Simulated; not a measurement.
## W$_{4}$S$_{8}$O: single-point calculation (part 1 of 2)

W$_{4}$S$_{8}$O (slab, 13 atoms in the cell), computed with DFT, PBE, dispersion d3bj, plane waves, PAW, PAW set soft_1, spin-polarised.

The structure derives from an entry of the Crystallography Open Database. Figures and captions count atoms from 1; the log counts them from 0 in places.

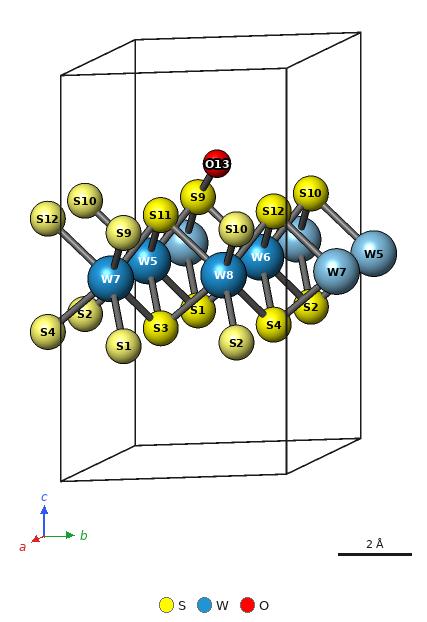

*The structure (ball-and-stick view of the cell of the calculation, with the vacuum cut short, seen slightly off an axis; neighbours outside the cell are drawn fainter; atoms are numbered from 1 in the order of the input). An atom can appear more than once, as a periodic image.*

**The input**
```yaml
crystal:
  lattice:
    - [6.319091712, 0.0, 0.0]
    - [-3.159545856, 5.4724939514, 0.0]
    - [0.0, 0.0, 18.6521283951]
  atoms:
    - { symbol: S, position: [0.1666666667, 0.3333333333, 0.2144527378] }
    - { symbol: S, position: [0.1666666667, 0.8333333333, 0.2144527378] }
    - { symbol: S, position: [0.6666666667, 0.3333333333, 0.2144527378] }
    - { symbol: S, position: [0.6666666667, 0.8333333333, 0.2144527378] }
    - { symbol: W, position: [0.3333333333, 0.1666666667, 0.2989505435] }
    - { symbol: W, position: [0.3333333333, 0.6666666667, 0.2989505435] }
    - { symbol: W, position: [0.8333333333, 0.1666666667, 0.2989505435] }
    - { symbol: W, position: [0.8333333333, 0.6666666667, 0.2989505435] }
    - { symbol: S, position: [0.1666666667, 0.3333333333, 0.3834483788] }
    - { symbol: S, position: [0.1666666667, 0.8333333333, 0.3834483788] }
    - { symbol: S, position: [0.6666666667, 0.3333333333, 0.3834483788] }
    - { symbol: S, position: [0.6666666667, 0.8333333333, 0.3834483788] }
    - { symbol: O, position: [0.4166666667, 0.5, 0.4448597794], spin: 2.0 }
basis:
  ecutwfc: "200 eV"
  ecutrho_ratio: 9
kpoints:
  mp_grid: { grid: [6, 6, 1] }
hamiltonian:
  xc: pbe
  pseudopotentials: { kind: paw, paw: { folder: soft_1 } }
  dispersion: d3bj
scf:
  occupations: { method: gaussian, width: 0.05 }
output:
  forces: true
  eigenvalues: true
magnetization:
  spin_polarized: true
efield:
  axis: 3
  dipole_correction: true
  ramp_width: 0.04
```

Hardware: 4 threads of Intel Xeon (Granite Rapids), 32 GiB of memory available, shared host.

Launch command:
```bash
dft run input.yaml --threads 4 --pin off --max-ram 12288MiB --backend cpu --events-out ev --progress --plain --runs-dir out
```

**What the program printed**
```
Warning: basis.ecutwfc = 200 eV is below the records' recommended 420 eV, and the density's cutoff is lower with it unless basis.ecutrho_ratio is high enough to keep the records' density cutoff: compare with a run at a higher cutoff
Engine: dft, x86_64-unknown-linux-gnu
Pseudopotentials: kind: paw
Pseudopotential: S, paw, valence charge 6, recommended cutoff 420 eV (normal), [file]
Pseudopotential: W, paw, valence charge 14, recommended cutoff 420 eV (normal), [file]
Pseudopotential: O, paw, valence charge 6, recommended cutoff 420 eV (normal), [file]
Functional definition: PBE
  parameter kappa = 0.804
  parameter beta = 0.06672455060314922
  exchange = pbe_x(kappa = kappa, mu = beta*pi^2/3)
  correlation = pbe_c(beta = beta)
Crystal: 13 atoms, lattice volume = 645.013 Å³
Basis set: ecut = 200 eV, 4165 PW (Γ), exchange–correlation on 90×90×270 points (8 copies of the dense FFT grid, shifted against one another)
Bands: 69, of which v1, the nominal top of the filled ones, is band 55 counted from 1 (54 counted from 0)
Symmetry: 1 space group operations
k-points: 20 of 36 (time reversal used)
Non-local potential: S, projectors of the file, l = 0: 2, l = 1: 2, l = 2: 1
Non-local potential: W, projectors of the file, l = 0: 3, l = 1: 2, l = 2: 2, l = 3: 1
Non-local potential: O, projectors of the file, l = 0: 2, l = 1: 2, l = 2: 1
PAW form: soft (Blöchl's): semilocal exchange-correlation on the pseudo side does not see the compensation charge
PAW one-centre angular grid: S, 110 points (default); XC on 64 Gauss nodes
PAW one-centre angular grid: W, 590 points (default); XC on 64 Gauss nodes
PAW one-centre angular grid: O, 110 points (default); XC on 64 Gauss nodes
Initial density: superposition of atomic densities (neutral atoms: chi_scale 0, normalization atom)
Starting moments: Σ|m| = 2 μB on 1 of 13 sites
Initial wavefunctions: pseudopotential atomic-orbital guess
Functional: x = pbe(κ = 0.804, μ = 0.2195149727645171), c = pbe(β = 0.06672455060314922)
SCF iter   1: F=—  HF=-49319.866961 eV  |F-HF|=—  |Δ(HF+E_count)|=         —  Δρ=3.25e-2 (↑3.25e-2 ↓2.40e-2)  dr2=8.63e0  dr2_m=2.45e0  M=0.163 μB ∫|m|=0.456 μB  β_m=0.33  ethr=3.10e-3  p=-0.000 e·Å  D=-1.06e-7 V/Å  ΔV_dip=0.00 eV  dr2_dipole=4.75e-2  V_vac-E_F(+/−)=5.43/5.43 eV  ⟨swp⟩=9.6  Hψ=14368  notcnv=0
Mixer restart at iter 1: flushing history
efield: sawtooth ramp at fractional position 0.8097 (placed from the atoms, in the widest stretch of the axis that holds none; the zero of the levels goes with the place), width 0.0400; the density the first Hamiltonian is built on has a dipole p = -0.000 e·Å; the dipole correction subtracts the counter field D = -1.06e-7 V/Å, which shifts the + side's vacuum level by +0.00 eV against the − side's; the planar-averaged density in the ramp window peaks in size at 9.1e-7 e/Å³
preconditioner: auto → LDOS  [metal: Δε(μ)=0.017 eV  Ē_g=8.818 eV  σ=0.050 eV  W_gap=0.19  n_scr=84 (ndim 8)  ℏωp=12.8 eV  f_vac=0.624  D(μ)=3.93/eV (n_scr^D=6)]
spin=Collinear: LDOS preconditioning applied to the charge; magnetization (m = ρ↑ − ρ↓) channel mixes plain (no charge-response kernel on spin).
SCF iter   2: F=—  HF=-49318.329850 eV  |F-HF|=—  |Δ(HF+E_count)|=    1.54e0  Δρ=2.32e-2 (↑2.32e-2 ↓1.61e-2)  dr2=2.43e0  dr2_m=1.43e0  M=0.015 μB ∫|m|=0.337 μB  β_m=0.30  ethr=3.10e-3  p=-0.042 e·Å  D=-1.18e-2 V/Å  ΔV_dip=0.22 eV  dr2_dipole=6.78e-4  V_vac-E_F(+/−)=5.56/5.34 eV  ⟨swp⟩=2.5  Hψ=5147  notcnv=0  defer=257  κ⁻¹=1.0e0(r=1)
preconditioner: auto → Resta (q_TF=auto, 2.032 Å⁻¹)  ε∞=3.2  [insulator: Δε(μ)=0.078 eV  Ē_g=8.768 eV  σ=0.050 eV  W_gap=0.71  n_scr=84 (ndim 8)  ℏωp=12.9 eV  f_vac=0.628  D(μ)=0.77/eV (n_scr^D=2)  ε∞_Penn≈3.2  vacuum switching on, ρ_ref=5.6e-3 e/Å³]
spin=Collinear: Resta preconditioning applied to the charge; magnetization (m = ρ↑ − ρ↓) channel mixes plain (no charge-response kernel on spin).
density mixer auto → broyden: gapped, with many states about μ (density of states about μ 0.53 of a free-electron gas's, 84 screened modes)
SCF iter   3: F=—  HF=-49317.700513 eV  |F-HF|=—  |Δ(HF+E_count)|=   6.29e-1  Δρ=1.08e-2 (↑1.08e-2 ↓8.58e-3)  dr2=3.10e-1  dr2_m=3.93e-1  M=0.000 μB ∫|m|=0.190 μB  β_m=0.32  ethr=2.21e-3  p=-0.111 e·Å  D=-3.11e-2 V/Å  ΔV_dip=0.58 eV  dr2_dipole=2.64e-4  V_vac-E_F(+/−)=5.79/5.22 eV  ⟨swp⟩=2.5  Hψ=5022  notcnv=0  defer=257  κ⁻¹=1.1e-1(r=2)
SCF iter   4: F=—  HF=-49317.683926 eV  |F-HF|=—  |Δ(HF+E_count)|=   1.66e-2  Δρ=4.75e-3 (↑4.42e-3 ↓4.75e-3)  dr2=1.08e-1  dr2_m=9.00e-2  M=0.000 μB ∫|m|=0.109 μB  β_m=0.31  ethr=2.82e-4  p=-0.141 e·Å  D=-3.95e-2 V/Å  ΔV_dip=0.74 eV  dr2_dipole=1.32e-3  V_vac-E_F(+/−)=5.96/5.22 eV  ⟨swp⟩=2.6  Hψ=4798  notcnv=0  defer=274  κ⁻¹=2.3e-2(r=3)
SCF iter   5: F=—  HF=-49317.719855 eV  |F-HF|=—  |Δ(HF+E_count)|=   3.59e-2  Δρ=2.01e-3 (↑1.65e-3 ↓2.01e-3)  dr2=2.82e-2  dr2_m=1.42e-2  M=0.000 μB ∫|m|=0.058 μB  β_m=0.37  ethr=9.81e-5  p=-0.166 e·Å  D=-4.67e-2 V/Å  ΔV_dip=0.87 eV  dr2_dipole=5.38e-5  V_vac-E_F(+/−)=6.15/5.28 eV  ⟨swp⟩=2.6  Hψ=4798  notcnv=0  defer=275  κ⁻¹=9.5e-3(r=4)
SCF iter   6: F=—  HF=-49317.718510 eV  |F-HF|=—  |Δ(HF+E_count)|=   1.34e-3  Δρ=5.62e-4 (↑5.62e-4 ↓4.42e-4)  dr2=3.56e-3  dr2_m=4.31e-4  M=-0.000 μB ∫|m|=0.024 μB  β_m=0.30  ethr=2.56e-5  p=-0.179 e·Å  D=-5.02e-2 V/Å  ΔV_dip=0.94 eV  dr2_dipole=4.49e-5  V_vac-E_F(+/−)=6.27/5.33 eV  ⟨swp⟩=2.5  Hψ=4270  notcnv=0  defer=281  κ⁻¹=5.4e-4(r=5)
SCF iter   7: F=—  HF=-49317.718677 eV  |F-HF|=—  |Δ(HF+E_count)|=   1.67e-4  Δρ=3.28e-4 (↑3.28e-4 ↓2.42e-4)  dr2=1.14e-3  dr2_m=9.63e-5  M=-0.000 μB ∫|m|=0.015 μB  β_m=0.30  ethr=3.24e-6  p=-0.183 e·Å  D=-5.15e-2 V/Å  ΔV_dip=0.96 eV  dr2_dipole=1.45e-5  V_vac-E_F(+/−)=6.28/5.32 eV  ⟨swp⟩=2.0  Hψ=4418  notcnv=0  defer=281  κ⁻¹=1.9e-4(r=6)
SCF iter   8: F=—  HF=-49317.719684 eV  |F-HF|=—  |Δ(HF+E_count)|=   1.01e-3  Δρ=1.50e-4 (↑1.50e-4 ↓1.24e-4)  dr2=2.76e-4  dr2_m=2.40e-5  M=-0.000 μB ∫|m|=0.010 μB  β_m=0.96  ethr=1.04e-6  p=-0.184 e·Å  D=-5.15e-2 V/Å  ΔV_dip=0.96 eV  dr2_dipole=1.16e-6  V_vac-E_F(+/−)=6.28/5.32 eV  ⟨swp⟩=2.0  Hψ=4314  notcnv=0  defer=281  κ⁻¹=3.4e-5(r=7)
SCF iter   9: F=—  HF=-49317.720218 eV  |F-HF|=—  |Δ(HF+E_count)|=   5.33e-4  Δρ=4.57e-5 (↑4.42e-5 ↓4.57e-5)  dr2=3.07e-5  dr2_m=3.00e-6  M=-0.000 μB ∫|m|=0.004 μB  β_m=0.30  ethr=2.51e-7  p=-0.183 e·Å  D=-5.13e-2 V/Å  ΔV_dip=0.96 eV  dr2_dipole=1.45e-6  V_vac-E_F(+/−)=6.27/5.32 eV  ⟨swp⟩=3.0  Hψ=4410  notcnv=0  defer=281  κ⁻¹=2.5e-6(r=8)
SCF iter  10: F=—  HF=-49317.720231 eV  |F-HF|=—  |Δ(HF+E_count)|=   1.30e-5  Δρ=2.83e-5 (↑2.78e-5 ↓2.83e-5)  dr2=9.39e-6  dr2_m=1.63e-6  M=-0.000 μB ∫|m|=0.002 μB  β_m=0.30  ethr=2.79e-8  p=-0.182 e·Å  D=-5.11e-2 V/Å  ΔV_dip=0.95 eV  dr2_dipole=2.14e-7  V_vac-E_F(+/−)=6.27/5.32 eV  ⟨swp⟩=2.1  Hψ=4337  notcnv=0  defer=281  κ⁻¹=3.9e-6(r=8)
SCF iter  11: F=—  HF=-49317.720232 eV  |F-HF|=—  |Δ(HF+E_count)|=   7.47e-7  Δρ=1.49e-5 (↑1.49e-5 ↓1.28e-5)  dr2=1.42e-6  dr2_m=8.36e-7  M=-0.000 μB ∫|m|=0.001 μB  β_m=0.30  ethr=8.54e-9  p=-0.182 e·Å  D=-5.10e-2 V/Å  ΔV_dip=0.95 eV  dr2_dipole=1.68e-8  V_vac-E_F(+/−)=6.27/5.32 eV  ⟨swp⟩=2.6  Hψ=4346  notcnv=0  defer=281  κ⁻¹=8.2e-6(r=8)
SCF iter  12: F=—  HF=-49317.720232 eV  |F-HF|=—  |Δ(HF+E_count)|=   2.67e-8  Δρ=1.01e-5 (↑9.86e-6 ↓1.01e-5)  dr2=4.98e-7  dr2_m=5.13e-7  M=-0.000 μB ∫|m|=0.001 μB  β_m=0.30  ethr=1.29e-9  p=-0.182 e·Å  D=-5.09e-2 V/Å  ΔV_dip=0.95 eV  dr2_dipole=7.99e-11  V_vac-E_F(+/−)=6.27/5.32 eV  ⟨swp⟩=2.0  Hψ=4320  notcnv=0  defer=281  κ⁻¹=2.2e-6(r=8)
SCF iter  13: F=—  HF=-49317.720232 eV  |F-HF|=—  |Δ(HF+E_count)|=   6.78e-7  Δρ=4.92e-6 (↑4.45e-6 ↓4.92e-6)  dr2=1.02e-7  dr2_m=1.15e-7  M=-0.000 μB ∫|m|=0.001 μB  β_m=0.30  ethr=4.53e-10  p=-0.182 e·Å  D=-5.09e-2 V/Å  ΔV_dip=0.95 eV  dr2_dipole=5.42e-14  V_vac-E_F(+/−)=6.27/5.32 eV  ⟨swp⟩=2.0  Hψ=4320  notcnv=0  defer=281  κ⁻¹=1.2e-6(r=8)
SCF iter  14: F=—  HF=-49317.720232 eV  |F-HF|=—  |Δ(HF+E_count)|=   1.81e-7  Δρ=2.68e-6 (↑2.68e-6 ↓2.44e-6)  dr2=2.59e-8  dr2_m=3.47e-8  M=0.000 μB ∫|m|=0.000 μB  β_m=0.30  ethr=9.23e-11  p=-0.182 e·Å  D=-5.09e-2 V/Å  ΔV_dip=0.95 eV  dr2_dipole=2.84e-11  V_vac-E_F(+/−)=6.27/5.32 eV  ⟨swp⟩=3.0  Hψ=4891  notcnv=0  defer=281  κ⁻¹=1.3e-5(r=8)
SCF iter  15: F=—  HF=-49317.720232 eV  |F-HF|=—  |Δ(HF+E_count)|=   1.47e-8  Δρ=1.54e-6 (↑1.54e-6 ↓1.40e-6)  dr2=5.77e-9  dr2_m=1.18e-8  M=0.000 μB ∫|m|=0.000 μB  β_m=0.30  ethr=2.35e-11  p=-0.182 e·Å  D=-5.09e-2 V/Å  ΔV_dip=0.95 eV  dr2_dipole=2.12e-10  V_vac-E_F(+/−)=6.27/5.32 eV  ⟨swp⟩=2.6  Hψ=4652  notcnv=0  defer=281  κ⁻¹=4.5e-6(r=8)
SCF iter  16: F=—  HF=-49317.720232 eV  |F-HF|=—  |Δ(HF+E_count)|=   3.76e-9  Δρ=5.36e-7 (↑5.33e-7 ↓5.36e-7)  dr2=6.51e-10  dr2_m=1.50e-9  M=0.000 μB ∫|m|=0.000 μB  β_m=0.30  ethr=5.25e-12  p=-0.182 e·Å  D=-5.09e-2 V/Å  ΔV_dip=0.95 eV  dr2_dipole=2.11e-14  V_vac-E_F(+/−)=6.27/5.32 eV  ⟨swp⟩=3.1  Hψ=5681  notcnv=0  defer=281  κ⁻¹=4.0e-6(r=8)
SCF iter  17: F=—  HF=-49317.720232 eV  |F-HF|=—  |Δ(HF+E_count)|=  5.09e-11  Δρ=3.41e-7 (↑3.19e-7 ↓3.41e-7)  dr2=2.60e-10  dr2_m=5.66e-10  M=0.000 μB ∫|m|=0.000 μB  β_m=0.30  ethr=1.00e-12  p=-0.182 e·Å  D=-5.09e-2 V/Å  ΔV_dip=0.95 eV  dr2_dipole=1.06e-11  V_vac-E_F(+/−)=6.27/5.32 eV  ⟨swp⟩=2.1  Hψ=4385  notcnv=0  defer=281  κ⁻¹=3.0e-5(r=8)
SCF iter  18: F=—  HF=-49317.720232 eV  |F-HF|=—  |Δ(HF+E_count)|=  2.91e-10  Δρ=1.84e-7 (↑1.51e-7 ↓1.84e-7)  dr2=1.09e-10  dr2_m=1.46e-10  M=0.000 μB ∫|m|=0.000 μB  β_m=0.30  ethr=1.00e-12  p=-0.182 e·Å  D=-5.09e-2 V/Å  ΔV_dip=0.95 eV  dr2_dipole=9.19e-12  V_vac-E_F(+/−)=6.27/5.32 eV  ⟨swp⟩=11.0  Hψ=11315  notcnv=0  κ⁻¹=1.5e-5(r=8)
SCF iter  19: F=-49317.720232 eV  HF=-49317.720232 eV  |F-HF|=4.37e-11  |Δ(HF+E_count)|=  1.60e-10  Δρ=1.20e-7 (↑1.01e-7 ↓1.20e-7)  dr2=1.65e-11  dr2_m=6.72e-11  M=0.000 μB ∫|m|=0.000 μB  ethr=1.00e-12  p=-0.182 e·Å  D=-5.09e-2 V/Å  ΔV_dip=0.95 eV  dr2_dipole=1.56e-13  V_vac-E_F(+/−)=6.27/5.32 eV  ⟨swp⟩=2.0  Hψ=4480  notcnv=0
WARN: efield: at this solve's end the planar-averaged density reaches 1.25e-5 e/Å³ inside the ramp window [0.7560, 0.9033] (bound 1e-5 e/Å³), and 8.70e-6 e/Å³ on another of its planes; the window's nearer edge stands 5.80 Å from this solve's nearest atom along the axis. Its work functions, free energy, forces, stress, dipole, levels and responses can be off, and this figure does not tell by how much. A short vacuum, a low `basis.ecutwfc` or `basis.ecutrho_ratio` and negative occupations (`scf.occupations.method`) can put density there. See the manual's quickstart, § The vacuum guard
SCF 1 converged in 19 iterations: F = -49317.720232 eV  dr2 = 1.65e-11
  greatest PAW one-centre occupation: 1.028 electrons in one spin orbital (limit 2), on the W atom at site 5 (counted from 0), in its partial waves of l = 1
```

Time and hardware: the run behind this (13 atoms in its input) took 14 s (wall time) on 4 threads of Intel Xeon 6975P-C (Granite Rapids). The machine was shared, and the program was a development build.
